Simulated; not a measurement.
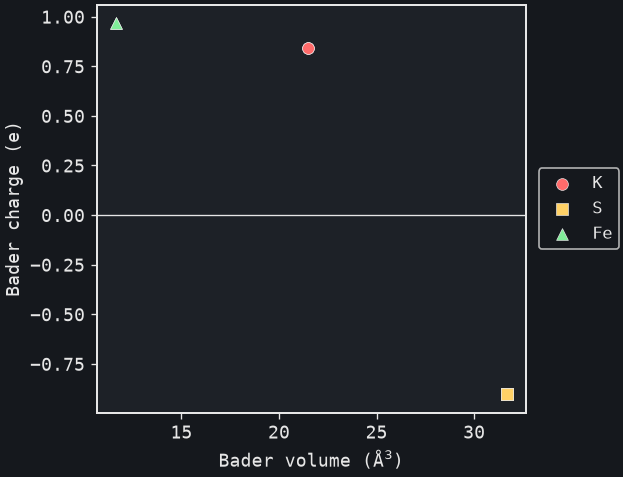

Bader charges of the atoms (positive: electrons lost), against the volumes of their basins.

System: KFeS2, space group C2/c (No. 15), 8 atoms in the cell.

Space group C2/c (No. 15). a = 7.017 Å, b = 11.197 Å, c = 5.343 Å, α = 90.00°, β = 113.20°, γ = 90.00°
```json
{"atom": "Fe", "site": "4e", "symmetry": "2", "x": "0.5000", "y": "0.4967", "z": "0.7500"}
{"atom": "K", "site": "4e", "symmetry": "2", "x": "0.5000", "y": "0.8572", "z": "0.7500"}
{"atom": "S", "site": "8f", "symmetry": "1", "x": "0.1960", "y": "0.1098", "z": "0.6068"}
```

Computed with an electronic-structure code: DFT with r2SCAN, PAW plane waves, Ueff = 1.11 eV on Fe d, spin-polarised, 3×3×4 k mesh, 500 eV cutoff.

**What are the charges by element?**

The Bader charges are Fe +0.97 e, K +0.84 e and S −0.90 e. Summed over the cell, Fe gives up most (1.9 e) and S takes most (3.6 e).

**Which atoms take the most room?**

S has the largest basins, 31.7 Å³ on average, and Fe the smallest, 11.7 Å³.

This magnetic state lies 153 meV an atom above the lowest one found.

The run behind this (8 atoms in its input) took 5.7 min of wall time on one thread (processor not recorded). The program was a development build.
